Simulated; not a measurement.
# CrSBr: constrained or rigid moments?

CrSBr (space group Pmmn, No. 59), with a = 3.540 Å, b = 4.755 Å and c = 8.394 Å. Both sets of couplings belong to the same ferromagnetic state, computed with PBEsol+U (a plane-wave cutoff of 420 eV and 8 × 6 × 4 k-points), with U = 3.5 eV on Cr d. One comes from small turns of the moments, whose directions were held while everything else could respond; the other from the magnetic force theorem: the moments turn rigidly by small angles and nothing else responds. Energies follow E = −Σ J(ij) e(i)·e(j) with each pair counted twice, so J > 0 favours parallel moments.

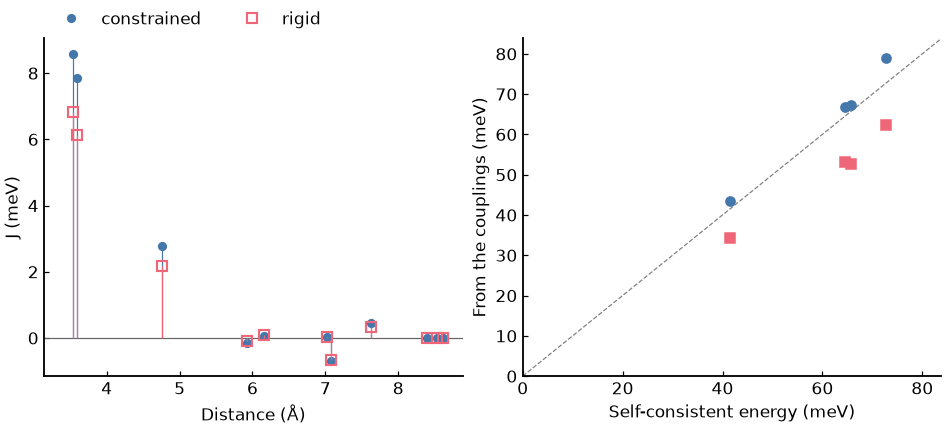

At 3.54 Å, where coupling is strongest, J is 8.59 meV with constrained and 6.82 meV with rigid moments. The second plot sets the energies of four other collinear orders, as the couplings predict them, against self-consistent runs (all per magnetic atom and from this state). The constrained set is off by 6.42 meV at most, the rigid one by 13.0 meV, and the constrained set is closer for every order. Rigid moments are the cheaper approximation; they can miss the size of a coupling and at times its sign. The real crystal has ferromagnetic layers that alternate in direction below about 132 K (arXiv:2007.10715); the couplings found here favour parallel layers instead, against experiment. The cell is a computed one from the Materials Project, not a measured one.

Wall times of the underlying runs (PBEsol+U, spin-polarised, CrSBr, cutoff 420 eV), all on 4 threads of Arm Neoverse V2, shared host:

| run | atoms | k-mesh | runs | wall time |
| --- | --- | --- | --- | --- |
| SCF | 6 | 8×6×4 | 1 | 25 s |
| SCF | 12 | 5×6×3 | 1 | 17 s |
| SCF | 12 | 8×3×4 | 1 | 18 s |
| SCF | 12 | 4×6×4 | 1 | 25 s |
| SCF, exchange couplings and bands, from a saved state | 6 | 8×6×4 | 2 | 35 s to 3.5 min each |

Each time is that of one step. Some steps read the files of earlier runs, which need not all be listed here.
